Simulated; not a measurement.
# How the atoms sit in RbBr

RbBr (space group Fm3̄m, No. 225), with a = 7.017 Å. This is the relaxed structure, by PBE.

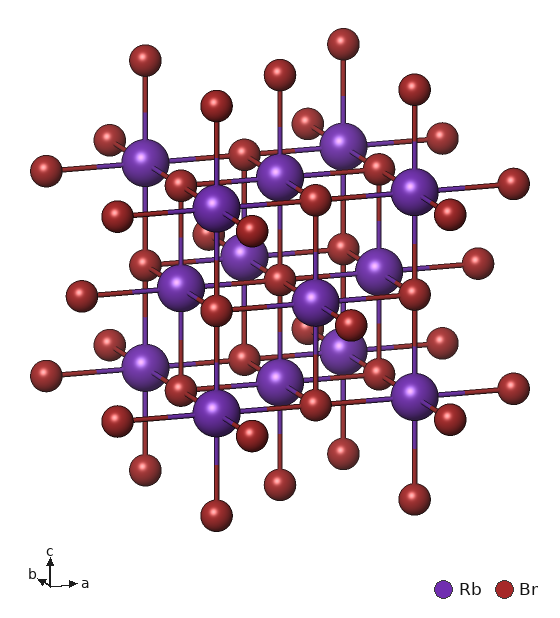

Atoms beyond the cell are drawn where they complete the neighbours of those inside.

**How many Br atoms surround each Rb, and how are they arranged?** Six Br, at the corners of a regular octahedron, 3.51 Å away.

**And seen from Br: to which atoms is it bound?** To six Rb.

**Which formula do these two numbers give?** Each Rb has 6 bonds to Br and each Br has 6 to Rb, so there is 6/6 = 1 Br for each Rb: RbBr.

Cost of the run (cell relaxation, PBE, RbBr, 2 atoms, k-mesh 7×7×7, cutoff 420 eV): 2.6 s of wall time on 2 threads of Arm Neoverse V2, shared host.
